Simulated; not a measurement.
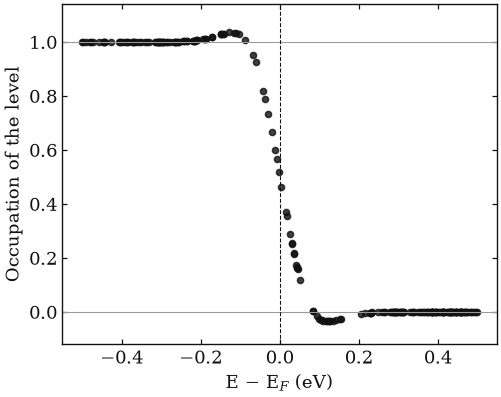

Occupations of the one-electron levels of the k mesh against their energy, from a run on NdSb, space group P4/mmm (No. 123), 2 atoms in the cell, with the program.

Name the smearing function and its width.

Methfessel-Paxton smearing with a width of 0.1 eV. The occupations overshoot on both sides, up to 1.035 below the Fermi level and down to −0.035 above it; for the first-order scheme these extremes (±0.035) lie 1.22 widths, here 0.12 eV, from the Fermi level.

The run behind this (2 atoms in its input) took 22 s on 4 threads of Arm Neoverse V1, with a peak memory of 0.64 GiB. The host was shared with other jobs. The program was a development build.
